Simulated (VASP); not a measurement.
# Lattice vibrations of Cs2AgBiBr6, part 2 of 4

Wanted: whether Cs2AgBiBr6 is dynamically stable, and its vibrational spectrum. The start is a cell from a database of measured crystal structures.

VASP 6.6.1; PBEsol; plane waves and PAW (Bi, Cs_sv, Ag, Br).

So far. Step 2 (Relax the host): The run ended after 8 ionic steps, 0.037 eV below its first step, once forces and stress met EDIFFG = -0.03. The relaxed cell has a = 11.165 Å (conventional setting).

## (3) Tight relaxation

Force constants are second derivatives, so residual forces and stress must first be far smaller than in an ordinary relaxation. Mesh or cutoff differ from the step before, as the input shows, which can move the cell too.

The input, INCAR:

```
SYSTEM = Cs2AgBiBr6
PREC = Accurate
ENCUT = 350
EDIFF = 1E-08
NELM = 120
ISMEAR = 0
SIGMA = 0.05
LREAL = .FALSE.
ALGO = Fast
GGA = PS
NBANDS = 48
LASPH = .TRUE.
LORBIT = 11
LWAVE = .FALSE.
LCHARG = .FALSE.
KPAR = 4
IBRION = 1
NSW = 30
ISIF = 3
EDIFFG = -0.002
POTIM = 0.4
```

The input, POSCAR:

```
Cs2AgBiBr6
1.0
    0.0000000000      5.5824878148      5.5824878148
    5.5824878148      0.0000000000      5.5824878148
    5.5824878148      5.5824878148      0.0000000000
Bi Cs Ag Br
1 2 1 6
Direct
    0.0000000000      0.0000000000      0.0000000000
    0.7500000000      0.7500000000      0.7500000000
    0.2500000000      0.2500000000      0.2500000000
    0.5000000000      0.5000000000      0.5000000000
    0.7457810255      0.7457810255      0.2542189745
    0.2542189745      0.2542189745      0.7457810255
    0.7457810255      0.2542189745      0.2542189745
    0.7457810255      0.2542189745      0.7457810255
    0.2542189745      0.7457810255      0.7457810255
    0.2542189745      0.7457810255      0.2542189745
```

The input, KPOINTS:

```
Automatic mesh
0
Gamma
4 4 4
0 0 0
```

The projector-augmented-wave data sets are Bi, Cs_sv, Ag and Br (PBE family, release 64).

Launch:

```console
mpirun -np 4 vasp_std
```

What it wrote:

```text
[banner, memory and clock lines left out]
running    4 mpi-ranks, on    1 nodes
 distrk:  each k-point on    1 cores,    4 groups
 distr:  one band on    1 cores,    1 groups

 POSCAR found type information on POSCAR BiCsAgBr
 POSCAR found :  4 types and      10 ions
 [... a notice as in an earlier step ...]

 LDA part: xc-table for (Slater+PW92), standard interpolation
 POSCAR, INCAR and KPOINTS ok, starting setup
 FFT: planning ... GRIDC
 FFT: planning ... GRID_SOFT
 FFT: planning ... GRID
 WAVECAR not read
 entering main loop
       N       E                     dE             d eps       ncg     rms          rms(c)
DAV:   1     0.438081722481E+03    0.43808E+03   -0.25106E+04   768   0.969E+02
DAV:   2     0.393664991672E+01   -0.43415E+03   -0.42543E+03  1040   0.209E+02
DAV:   3    -0.325979911380E+02   -0.36535E+02   -0.36409E+02   928   0.689E+01
DAV:   4    -0.330906396333E+02   -0.49265E+00   -0.49200E+00   968   0.909E+00
DAV:   5    -0.330983200534E+02   -0.76804E-02   -0.76775E-02   952   0.104E+00    0.969E+00
RMM:   6    -0.319089205085E+02    0.11894E+01   -0.24692E+00   768   0.468E+00    0.645E+00
RMM:   7    -0.318279055276E+02    0.81015E-01   -0.12301E+00   768   0.269E+00    0.228E+00
RMM:   8    -0.318273141468E+02    0.59138E-03   -0.10030E-01   769   0.111E+00    0.121E+00
RMM:   9    -0.318287809827E+02   -0.14668E-02   -0.40983E-02   768   0.780E-01    0.272E-01
RMM:  10    -0.318282575342E+02    0.52345E-03   -0.79985E-03   778   0.292E-01    0.170E-01
RMM:  11    -0.318284097345E+02   -0.15220E-03   -0.16517E-03   817   0.113E-01    0.102E-01
RMM:  12    -0.318283645234E+02    0.45211E-04   -0.35563E-04   768   0.609E-02    0.132E-02
RMM:  13    -0.318283664635E+02   -0.19401E-05   -0.52958E-05   790   0.249E-02    0.983E-03
RMM:  14    -0.318283680800E+02   -0.16164E-05   -0.18376E-05   799   0.121E-02    0.435E-03
RMM:  15    -0.318283681526E+02   -0.72610E-07   -0.32743E-06   813   0.500E-03    0.389E-03
RMM:  16    -0.318283683522E+02   -0.19966E-06   -0.10146E-06   746   0.268E-03    0.868E-04
RMM:  17    -0.318283683795E+02   -0.27235E-07   -0.23871E-07   753   0.141E-03    0.119E-03
RMM:  18    -0.318283683075E+02    0.71977E-07   -0.45744E-08   597   0.651E-04    0.425E-04
RMM:  19    -0.318283683207E+02   -0.13173E-07   -0.19439E-08   493   0.448E-04    0.213E-04
RMM:  20    -0.318283683248E+02   -0.41709E-08   -0.38646E-09   421   0.206E-04
   1 F= -.31828368E+02 E0= -.31828368E+02  d E =-.318284E+02
 BRION: g(F)=  0.422E-04 g(S)=  0.336E-03
 bond charge predicted
       N       E                     dE             d eps       ncg     rms          rms(c)
DAV:   1    -0.318305380597E+02   -0.21697E-02   -0.40195E-02   864   0.955E-01    0.247E-01
RMM:   2    -0.318288962761E+02    0.16418E-02   -0.40249E-03   768   0.270E-01    0.109E-01
RMM:   3    -0.318286734170E+02    0.22286E-03   -0.95247E-04   768   0.100E-01    0.487E-02
RMM:   4    -0.318286350044E+02    0.38413E-04   -0.17405E-04   768   0.461E-02    0.321E-02
RMM:   5    -0.318286310317E+02    0.39728E-05   -0.32122E-05   769   0.212E-02    0.982E-03
RMM:   6    -0.318286305836E+02    0.44807E-06   -0.83971E-06   788   0.107E-02    0.479E-03
RMM:   7    -0.318286304769E+02    0.10665E-06   -0.13971E-06   784   0.435E-03    0.212E-03
RMM:   8    -0.318286304485E+02    0.28445E-07   -0.39169E-07   768   0.245E-03    0.914E-04
RMM:   9    -0.318286305185E+02   -0.69948E-07   -0.12682E-07   744   0.130E-03    0.231E-04
RMM:  10    -0.318286305400E+02   -0.21554E-07   -0.33822E-08   539   0.511E-04    0.215E-04
RMM:  11    -0.318286305387E+02    0.13388E-08   -0.41990E-09   421   0.215E-04
   2 F= -.31828631E+02 E0= -.31828631E+02  d E =-.262214E-03
[...]
3 F= -.31828707E+02 E0= -.31828707E+02  d E =-.768258E-04
[...]
4 F= -.31828730E+02 E0= -.31828730E+02  d E =-.227752E-04
 BRION: g(F)=  0.509E-05 g(S)=  0.136E-06 retain N=  1 mean eig= 3.06
 eig:   3.055
 bond charge predicted
       N       E                     dE             d eps       ncg     rms          rms(c)
DAV:   1    -0.318287453283E+02   -0.15189E-04   -0.23350E-03   848   0.170E-01    0.288E-02
RMM:   2    -0.318287413789E+02    0.39494E-05   -0.12493E-04   768   0.429E-02    0.141E-02
RMM:   3    -0.318287398944E+02    0.14845E-05   -0.13858E-05   768   0.143E-02    0.771E-03
RMM:   4    -0.318287389847E+02    0.90971E-06   -0.41082E-06   768   0.701E-03    0.443E-03
RMM:   5    -0.318287387495E+02    0.23525E-06   -0.62599E-07   774   0.296E-03    0.197E-03
RMM:   6    -0.318287385443E+02    0.20519E-06   -0.11478E-07   730   0.126E-03    0.401E-04
RMM:   7    -0.318287385585E+02   -0.14218E-07   -0.31081E-08   523   0.578E-04    0.156E-04
RMM:   8    -0.318287385692E+02   -0.10730E-07   -0.52506E-09   460   0.240E-04    0.923E-05
RMM:   9    -0.318287385685E+02    0.70850E-09   -0.12466E-09   321   0.130E-04
   5 F= -.31828739E+02 E0= -.31828739E+02  d E =-.842878E-05
 BRION: g(F)=  0.822E-07 g(S)=  0.141E-09 retain N=  1 mean eig= 4.33
 eig:   4.334
 reached required accuracy - stopping structural energy minimisation
```

The job ended after 2 min (4 MPI ranks of Intel Xeon Platinum 8375C at 2.90GHz (Ice Lake), shared host; peak memory 1.6 GiB).

OUTCAR, selected parts (step 3):

```text
  LATTYP: Found a face centered cubic cell.
 ALAT       =    11.1649756296

The static configuration has the point symmetry O_h .

 Found      8 irreducible k-points:

   k-points           NKPTS =      8   k-points in BZ     NKDIM =      8   number of bands    NBANDS=     48

   dimension x,y,z NGX =    48 NGY =   48 NGZ =   48
   dimension x,y,z NGXF=    96 NGYF=   96 NGZF=   96

   ENCUT  =  350.0 eV  25.72 Ry    5.07 a.u.  12.04 12.04 12.04*2*pi/ulx,y,z

   NELECT =      76.0000    total number of electrons

 E-fermi :   1.6630

 k-point     1 :       0.0000    0.0000    0.0000
  band No.  band energies     occupation
    ...
     34       0.1003      2.00000
     35       0.1003      2.00000
     36       0.1003      2.00000
     37       0.7261      2.00000
     38       0.7261      2.00000
     39       3.4084      0.00000
     40       3.4084      0.00000
     41       3.4084      0.00000
     42       4.8067      0.00000
     43       5.6919      0.00000
    ...

 k-point     2 :       0.2500    0.0000    0.0000
  band No.  band energies     occupation
    ...
     34      -0.2158      2.00000
     35      -0.2158      2.00000
     36      -0.0057      2.00000
     37       0.2941      2.00000
     38       0.2941      2.00000
     39       2.9327      0.00000
     40       4.1568      0.00000
     41       4.1568      0.00000
     42       5.3811      0.00000
     43       6.0550      0.00000
    ...

  Total        0.0001104      0.0001104      0.0001104     -0.0000000     -0.0000000     -0.0000000
  in kB        0.0005067      0.0005067      0.0005067     -0.0000000     -0.0000000     -0.0000000
  external PRESSURE =       0.0005067 kB  Pullay stress =       0.0000000 kB

  energy-cutoff  :      350.00
  volume of cell :      349.06
      direct lattice vectors                 reciprocal lattice vectors
    -0.000000000  5.588440368  5.588440368    -0.089470401  0.089470401  0.089470401
     5.588440368 -0.000000000  5.588440368     0.089470401 -0.089470401  0.089470401
     5.588440368  5.588440368 -0.000000000     0.089470401  0.089470401 -0.089470401

 POSITION                                       TOTAL-FORCE (eV/Angst)
 -----------------------------------------------------------------------------------
      0.00000      0.00000      0.00000        -0.000000      0.000000      0.000000
      8.38266      8.38266      8.38266        -0.000000     -0.000000     -0.000000
      2.79422      2.79422      2.79422        -0.000000      0.000000      0.000000
      5.58844      5.58844      5.58844        -0.000000      0.000000      0.000000
      5.58844      5.58844      8.33779        -0.000000      0.000000      0.000596
      5.58844      5.58844      2.83909        -0.000000      0.000000     -0.000596
      2.83909      5.58844      5.58844        -0.000596      0.000000      0.000000
      5.58844      8.33779      5.58844        -0.000000      0.000596     -0.000000
      8.33779      5.58844      5.58844         0.000596      0.000000     -0.000000
      5.58844      2.83909      5.58844        -0.000000     -0.000596      0.000000
 -----------------------------------------------------------------------------------
    total drift:                                0.000000      0.000000      0.000000

  FREE ENERGIE OF THE ION-ELECTRON SYSTEM (eV)
  ---------------------------------------------------
  free  energy   TOTEN  =       -31.8287385685 eV

  energy  without entropy=      -31.8287385685  energy(sigma->0) =      -31.82873857

 total charge
# of ion       s       p       d       tot
------------------------------------------
    1        1.841   1.406   0.186   3.433
    2        1.850   4.698   0.018   6.567
    3        1.850   4.698   0.018   6.567
    4        0.261   0.204   9.298   9.763
    5        1.606   3.219   0.014   4.839
    6        1.606   3.219   0.014   4.839
    7        1.606   3.219   0.014   4.839
    8        1.606   3.219   0.014   4.839
    9        1.606   3.219   0.014   4.839
   10        1.606   3.219   0.014   4.839
--------------------------------------------------
tot         15.436  30.323   9.604  55.363

[... 2 parts as in an earlier step ...]

[... 7 further parts left out ...]
```

Relaxation path:

```csv
step,energy less that of the first step (eV),largest force (eV/Å),pressure (GPa),volume (Å³)
1,0.0000,0.0135,0.08,347.95
2,-0.0003,0.0137,0.02,348.63
3,-0.0003,0.0089,0.00,348.92
4,-0.0004,0.0047,0.00,349.00
5,-0.0004,0.0006,0.00,349.06
```

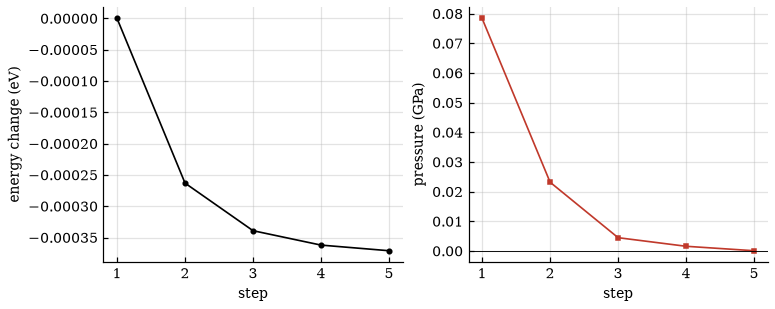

Energy and pressure along the relaxation.

```csv
"conventional cell, symmetrised",before,after,change
a (Å),11.165,11.177,+0.1 %
b (Å),11.165,11.177,+0.1 %
c (Å),11.165,11.177,+0.1 %
volume (Å³/atom),34.79,34.91,+0.3 %
```

The relaxed structure:

```cif
data_structure
_symmetry_space_group_name_H-M 'P 1'
_symmetry_Int_Tables_number 1
_cell_length_a 7.9032
_cell_length_b 7.9032
_cell_length_c 7.9032
_cell_angle_alpha 60.000
_cell_angle_beta 60.000
_cell_angle_gamma 60.000
_cell_volume 349.06
loop_
_atom_site_label
_atom_site_type_symbol
_atom_site_fract_x
_atom_site_fract_y
_atom_site_fract_z
_atom_site_occupancy
Bi1 Bi 0.00000 0.00000 0.00000 1
Cs2 Cs 0.75000 0.75000 0.75000 1
Cs3 Cs 0.25000 0.25000 0.25000 1
Ag4 Ag 0.50000 0.50000 0.50000 1
Br5 Br 0.74599 0.74599 0.25401 1
Br6 Br 0.25401 0.25401 0.74599 1
Br7 Br 0.74599 0.25401 0.25401 1
Br8 Br 0.74599 0.25401 0.74599 1
Br9 Br 0.25401 0.74599 0.74599 1
Br10 Br 0.25401 0.74599 0.25401 1
```

This step gave:

```yaml
electronic_cycles: 60
fermi_energy: 1.663 eV
pressure: 5.07e-5 GPa
gap_on_the_k_mesh: 1.086 eV
least_direct_gap_on_the_k_mesh: 2.329 eV
```

The run ended after 5 ionic steps, 0.000 eV below its first step, once forces and stress met EDIFFG = -0.002.

[end of part 2 of 4]

[Lines on the potential files, build, host, timing and source positions are cut from VASP's logs without a mark.]

[Logs are printed without paths, hosts, clocks, repeated set-up lines and the standing remarks that a program may print on its own settings, such as how far it seeks lower states.]

[Hosts, paths, dates, database ids (printed as entryN), source tags and the programs' standing remarks are cut or masked in the printed files.]

[Runs that stopped without an error message from VASP are left out.]
